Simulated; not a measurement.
# AlHS (singlet): trial inputs and their diagnosis at scale of all distances = 2.441

5 inputs are run for AlHS (singlet) as typed; the log has to tell whether the result can be used and what must change.

Method: the settings change from run to run; program: unnamed code, Gaussian basis.

19 further runs of the same task are left out: 16 that didn't finish, 3 set aside as unsound or not needed. Runs told in other sessions of the task aren't counted.

## (1) The system

The geometry derives from a PBE0/def2-TZVP stationary point (not a proven minimum). All distances are scaled together.

3 atoms, charge 0, spin multiplicity 1.

Atoms are counted from 1 here; the program's logs count them from 0.

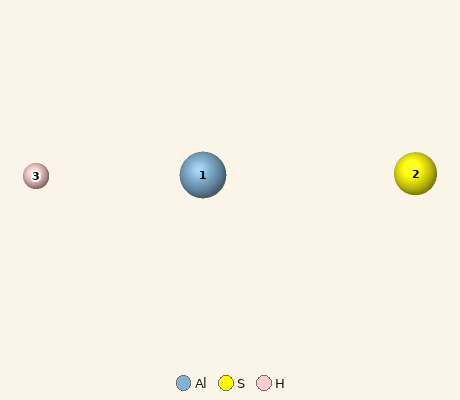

The geometry (aluminium light blue, sulfur yellow, hydrogen pink); atoms are numbered from 1 in the order of the file.

## (2) Try 1

Contents of in.yaml:

```yaml
crystal:
  periodic: [false, false, false]
  atoms:
    - {symbol: Al, position_ang: [0.000000, 0.000000, 0.349307]}
    - {symbol: S, position_ang: [0.000000, 0.000000, -4.529764]}
    - {symbol: H, position_ang: [0.000000, 0.000000, 4.180457]}
basis:
  gaussian: {orbitals: cc-pVDZ, fitting: {mean_field: def2-universal-jkfit}}
correlation: {method: fic_mrcisd_q_relaxed, electrons: valence, active_space: {window: {electrons: 2, orbitals: 6}, states: [{multiplicity: 1, weights: [0.5, 0.5, 1]}], root: 1}}
```

Command:

```bash
dft run in.yaml --threads 1 --pin off --events-out ev --progress --plain --max-ram 2393MiB
```

The log of the run:

```text
Functional definition: HF
  name "HF"
  cite "Fock, Z. Phys. 61, 126 (1930) doi:10.1007/BF01340294"
  parent pbe
  exchange = exact_x
  correlation = 0
274 factors; integrals over basis functions are off by at most 6.8e-1 eV
mean field evaluation 1: about -17387.1385 eV, gradient 3.3e1 eV
mean field evaluation 2: about -17284.5654 eV, gradient 7.3e1 eV
mean field evaluation 4: about -17406.4152 eV, gradient 1.2e1 eV
mean field evaluation 8: about -17407.7604 eV, gradient 1.0e-1 eV
mean field evaluation 16: about -17407.7184 eV, gradient 1.1e0 eV
mean field evaluation 32: about -17407.7601 eV, gradient 6.3e-2 eV
mean field evaluation 64: about -17397.2080 eV, gradient 9.8e0 eV
mean field evaluation 96: about -17407.7605 eV, gradient 8.7e-5 eV
mean field -17407.76051159 eV, -639.7233993972 hartree, gradient 1.8e-6 eV, S^2 0.000000; 8 other end points of the search recorded, 0 dependent functions left out; unrestricted orbitals would lower it
reference -17407.76051159 eV, -639.7233993972 hartree; 15, 15 occupied and 26, 26 virtual orbitals, 274 factors
state -17409.64317774 eV, -639.7925861018 hartree
state -17409.34299483 eV, -639.7815545835 hartree
state -17409.34299225 eV, -639.7815544889 hartree
contracted CI cycle   1: correlation 0.00000000 eV, 0.0000000000 hartree, residual 1.41e1 eV
contracted CI cycle   2: correlation -4.13743761 eV, -0.1520480277 hartree, residual 2.45e0 eV
contracted CI cycle   3: correlation -4.32189699 eV, -0.1588267848 hartree, residual 1.01e0 eV
contracted CI cycle   4: correlation -4.35292917 eV, -0.1599671966 hartree, residual 5.67e-1 eV
contracted CI cycle   5: correlation -4.36764667 eV, -0.1605080547 hartree, residual 5.22e-1 eV
contracted CI cycle   6: correlation -4.37672523 eV, -0.1608416855 hartree, residual 3.64e-1 eV
contracted CI cycle   7: correlation -4.37987689 eV, -0.1609575071 hartree, residual 1.65e-1 eV
contracted CI cycle   8: correlation -4.38041651 eV, -0.1609773375 hartree, residual 6.16e-2 eV
contracted CI cycle   9: correlation -4.38051761 eV, -0.1609810530 hartree, residual 2.89e-2 eV
contracted CI cycle  10: correlation -4.38054541 eV, -0.1609820748 hartree, residual 1.94e-2 eV
contracted CI cycle  11: correlation -4.38055676 eV, -0.1609824917 hartree, residual 9.82e-3 eV
contracted CI cycle  12: correlation -4.38055951 eV, -0.1609825926 hartree, residual 5.20e-3 eV
contracted CI cycle  13: correlation -4.38056019 eV, -0.1609826177 hartree, residual 2.47e-3 eV
contracted CI cycle  14: correlation -4.38056036 eV, -0.1609826239 hartree, residual 1.25e-3 eV
contracted CI cycle  15: correlation -4.38056040 eV, -0.1609826256 hartree, residual 7.58e-4 eV
contracted CI cycle  16: correlation -4.38056043 eV, -0.1609826265 hartree, residual 7.11e-4 eV
contracted CI cycle  17: correlation -4.38056044 eV, -0.1609826270 hartree, residual 4.15e-4 eV
state -17409.64317774 eV, -639.7925861018 hartree; corrected -17414.67969023 eV, -639.9776745222 hartree
contracted CI cycle   1: correlation 0.00000000 eV, 0.0000000000 hartree, residual 1.40e1 eV
contracted CI cycle   2: correlation -4.13865410 eV, -0.1520927331 hartree, residual 2.32e0 eV
contracted CI cycle   3: correlation -4.31986109 eV, -0.1587519669 hartree, residual 8.47e-1 eV
contracted CI cycle   4: correlation -4.34833820 eV, -0.1597984815 hartree, residual 6.39e-1 eV
contracted CI cycle   5: correlation -4.36492956 eV, -0.1604082027 hartree, residual 6.00e-1 eV
contracted CI cycle   6: correlation -4.37444279 eV, -0.1607578072 hartree, residual 3.83e-1 eV
contracted CI cycle   7: correlation -4.37683195 eV, -0.1608456076 hartree, residual 1.35e-1 eV
contracted CI cycle   8: correlation -4.37714647 eV, -0.1608571657 hartree, residual 4.02e-2 eV
contracted CI cycle   9: correlation -4.37717857 eV, -0.1608583453 hartree, residual 1.56e-2 eV
contracted CI cycle  10: correlation -4.37718443 eV, -0.1608585609 hartree, residual 7.68e-3 eV
contracted CI cycle  11: correlation -4.37718582 eV, -0.1608586121 hartree, residual 3.73e-3 eV
contracted CI cycle  12: correlation -4.37718619 eV, -0.1608586255 hartree, residual 1.74e-3 eV
contracted CI cycle  13: correlation -4.37718630 eV, -0.1608586295 hartree, residual 1.25e-3 eV
contracted CI cycle   1: correlation 0.00000000 eV, 0.0000000000 hartree, residual 1.40e1 eV
contracted CI cycle   2: correlation -4.13783628 eV, -0.1520626785 hartree, residual 2.33e0 eV
contracted CI cycle   3: correlation -4.31922556 eV, -0.1587286117 hartree, residual 8.67e-1 eV
contracted CI cycle   4: correlation -4.34791576 eV, -0.1597829569 hartree, residual 6.34e-1 eV
contracted CI cycle   5: correlation -4.36488762 eV, -0.1604066614 hartree, residual 5.95e-1 eV
contracted CI cycle   6: correlation -4.37445228 eV, -0.1607581563 hartree, residual 3.88e-1 eV
contracted CI cycle   7: correlation -4.37694323 eV, -0.1608496970 hartree, residual 1.38e-1 eV
contracted CI cycle   8: correlation -4.37727378 eV, -0.1608618443 hartree, residual 4.14e-2 eV
contracted CI cycle   9: correlation -4.37730834 eV, -0.1608631145 hartree, residual 1.63e-2 eV
contracted CI cycle  10: correlation -4.37731472 eV, -0.1608633490 hartree, residual 8.07e-3 eV
contracted CI cycle  11: correlation -4.37731622 eV, -0.1608634041 hartree, residual 3.81e-3 eV
contracted CI cycle  12: correlation -4.37731659 eV, -0.1608634177 hartree, residual 1.71e-3 eV
contracted CI cycle  13: correlation -4.37731669 eV, -0.1608634214 hartree, residual 1.18e-3 eV
contracted CI cycle   1: correlation 0.00000000 eV, 0.0000000000 hartree, residual 1.41e1 eV
contracted CI cycle   2: correlation -4.13682622 eV, -0.1520255597 hartree, residual 2.35e0 eV
contracted CI cycle   3: correlation -4.31844489 eV, -0.1586999225 hartree, residual 8.89e-1 eV
contracted CI cycle   4: correlation -4.34746340 eV, -0.1597663332 hartree, residual 6.29e-1 eV
contracted CI cycle   5: correlation -4.36483684 eV, -0.1604047953 hartree, residual 5.91e-1 eV
contracted CI cycle   6: correlation -4.37446904 eV, -0.1607587719 hartree, residual 3.93e-1 eV
contracted CI cycle   7: correlation -4.37704785 eV, -0.1608535416 hartree, residual 1.41e-1 eV
contracted CI cycle   8: correlation -4.37739247 eV, -0.1608662061 hartree, residual 4.24e-2 eV
contracted CI cycle   9: correlation -4.37742854 eV, -0.1608675318 hartree, residual 1.67e-2 eV
contracted CI cycle  10: correlation -4.37743514 eV, -0.1608677743 hartree, residual 8.22e-3 eV
contracted CI cycle  11: correlation -4.37743667 eV, -0.1608678306 hartree, residual 3.85e-3 eV
contracted CI cycle  12: correlation -4.37743705 eV, -0.1608678443 hartree, residual 1.70e-3 eV
contracted CI cycle  13: correlation -4.37743714 eV, -0.1608678477 hartree, residual 1.12e-3 eV
contracted CI cycle   1: correlation 0.00000000 eV, 0.0000000000 hartree, residual 1.40e1 eV
contracted CI cycle   2: correlation -4.13966628 eV, -0.1521299299 hartree, residual 2.30e0 eV
contracted CI cycle   3: correlation -4.32074127 eV, -0.1587843130 hartree, residual 8.19e-1 eV
contracted CI cycle   4: correlation -4.34915647 eV, -0.1598285525 hartree, residual 6.44e-1 eV
contracted CI cycle   5: correlation -4.36513557 eV, -0.1604157736 hartree, residual 6.15e-1 eV
contracted CI cycle   6: correlation -4.37450826 eV, -0.1607602135 hartree, residual 3.71e-1 eV
contracted CI cycle   7: correlation -4.37674824 eV, -0.1608425313 hartree, residual 1.30e-1 eV
contracted CI cycle   8: correlation -4.37703049 eV, -0.1608529036 hartree, residual 3.85e-2 eV
contracted CI cycle   9: correlation -4.37705972 eV, -0.1608539777 hartree, residual 1.44e-2 eV
contracted CI cycle  10: correlation -4.37706452 eV, -0.1608541544 hartree, residual 6.31e-3 eV
contracted CI cycle  11: correlation -4.37706547 eV, -0.1608541892 hartree, residual 3.17e-3 eV
contracted CI cycle  12: correlation -4.37706576 eV, -0.1608541997 hartree, residual 1.73e-3 eV
contracted CI cycle  13: correlation -4.37706587 eV, -0.1608542038 hartree, residual 1.30e-3 eV
contracted CI cycle  14: correlation -4.37706593 eV, -0.1608542060 hartree, residual 9.19e-4 eV
contracted CI cycle  15: correlation -4.37706595 eV, -0.1608542067 hartree, residual 4.84e-4 eV
contracted CI cycle   1: correlation 0.00000000 eV, 0.0000000000 hartree, residual 1.40e1 eV
contracted CI cycle   2: correlation -4.13815109 eV, -0.1520742476 hartree, residual 2.31e0 eV
contracted CI cycle   3: correlation -4.31740817 eV, -0.1586618237 hartree, residual 8.52e-1 eV
contracted CI cycle   4: correlation -4.34572071 eV, -0.1597022904 hartree, residual 6.37e-1 eV
contracted CI cycle   5: correlation -4.36269088 eV, -0.1603259326 hartree, residual 6.01e-1 eV
contracted CI cycle   6: correlation -4.37217026 eV, -0.1606742936 hartree, residual 3.84e-1 eV
contracted CI cycle   7: correlation -4.37456372 eV, -0.1607622517 hartree, residual 1.35e-1 eV
contracted CI cycle   8: correlation -4.37487190 eV, -0.1607735771 hartree, residual 3.92e-2 eV
contracted CI cycle   9: correlation -4.37490163 eV, -0.1607746695 hartree, residual 1.46e-2 eV
contracted CI cycle  10: correlation -4.37490678 eV, -0.1607748586 hartree, residual 7.07e-3 eV
contracted CI cycle  11: correlation -4.37490798 eV, -0.1607749027 hartree, residual 3.54e-3 eV
contracted CI cycle  12: correlation -4.37490830 eV, -0.1607749148 hartree, residual 1.63e-3 eV
contracted CI cycle  13: correlation -4.37490839 eV, -0.1607749179 hartree, residual 1.06e-3 eV
state -17409.34299483 eV, -639.7815545835 hartree; corrected -17414.39203091 eV, -639.9671032369 hartree
state -17409.34299225 eV, -639.7815544889 hartree; corrected -17414.39202833 eV, -639.9671031423 hartree
WARN: part of the search for orbitals was left unfinished (see `second_try_failure`), so a lower minimum may have been missed
an earlier search ended where averaged states of different weights were degenerate, so these states were given the mean of their weights and the orbitals were optimised with it
WARN: 2 active orbitals are nearly empty or full. The corrections depend on them more than the energy does, and are more stable in an active space without them
WARN: the results are in doubt because the search for orbitals is unfinished: gradient 1.2e-1 eV, tolerance 4.2e-6 eV
WARN: the results are in doubt because the orbitals' stability test didn't confirm a minimum
Total energy: -17414.39203091 eV, -639.9671032369 hartree
In doubt: the search for orbitals is unfinished: gradient 1.2e-1 eV, tolerance 4.2e-6 eV
In doubt: the orbitals' stability test didn't confirm a minimum
```

Run time: 12 s. Hardware: 1 thread of Intel Xeon at 2.60GHz, shared host.

What is wrong: The run did not converge.

(Continued in part 2 of 2.)
